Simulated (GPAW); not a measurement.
A computed Cu L₃-edge spectrum of one site in a crystal of Cu and Te, with its zero at a photon energy of about 929.2 eV (raw 937.7 eV, less 8.6 eV of added terms; uncertain by a few eV). Method: GPAW, LDA, excited-electron core hole (neutral cell) in a small cell, dipole transitions, broadening that rises with energy.

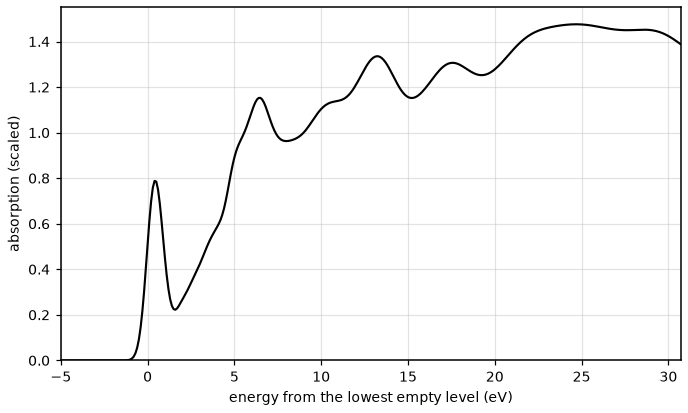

Energy from the lowest empty level; intensity scaled to a mean of 1 over the first 20 eV.

**Question.** What surroundings does the absorber have?

At an L edge the dipole rule selects empty d and s states; the absorber's d shell is nominally full, so the onset shows only d character mixed into the empty bands. It is atom 2 of CuTe (Immm), with 2 Te at 2.64 Å and 4 Te at 2.80 Å (distorted octahedral, site symmetry mmm). Its main maxima below 30 eV lie at 0.4 eV (0.79), 6.5 eV (1.15), 13.2 eV (1.34), 17.6 eV (1.31) and 24.7 eV (1.48). A near-edge spectrum doesn't fix the structure by itself; it is matched against candidates. Only the L₃ part is meant: spin–orbit coupling of the core level isn't computed and the L₂ copy isn't added. The primitive cell holds an odd number of electrons, so a spin-paired run has to come out metallic; that is right for a metal, but some such compounds are magnetic or distorted insulators. The mesh is coarse (0.33 Å⁻¹ between points), so small maxima may be mesh ripples. Lifetime broadening is put in by hand, and intensities beyond about 20 eV depend on it and on the partial waves. The structure is a computed Materials Project entry and may be a hypothetical form.

Run times and hardware (GPAW, LDA, CuTe, cutoff 430 eV), all on 4 MPI ranks of Intel Xeon Platinum 8559C (Emerald Rapids), shared host:

| run | atoms | k-mesh | spectrum's k-mesh | empty bands | core hole | wall time |
| --- | --- | --- | --- | --- | --- | --- |
| SCF | 2 | 9×9×9 | – | – | – | 12 s |
| core-level spectrum | 12 | 3×3×3 | 3×4×4 | 151 | XCH | 3 min |

[Hosts, paths, dates, database ids (printed as entryN), source tags and the programs' standing remarks are cut or masked in the printed files.]

[Lists of maxima count a maximum above −3 eV only where it reaches 4 % of the highest in the window and stands out from its surroundings by 2 % of it (1.5 % where it reaches 55 %); shoulders and weaker maxima are passed over, and of the rest the first, up to two pre-edge ones and the few strongest are named.]
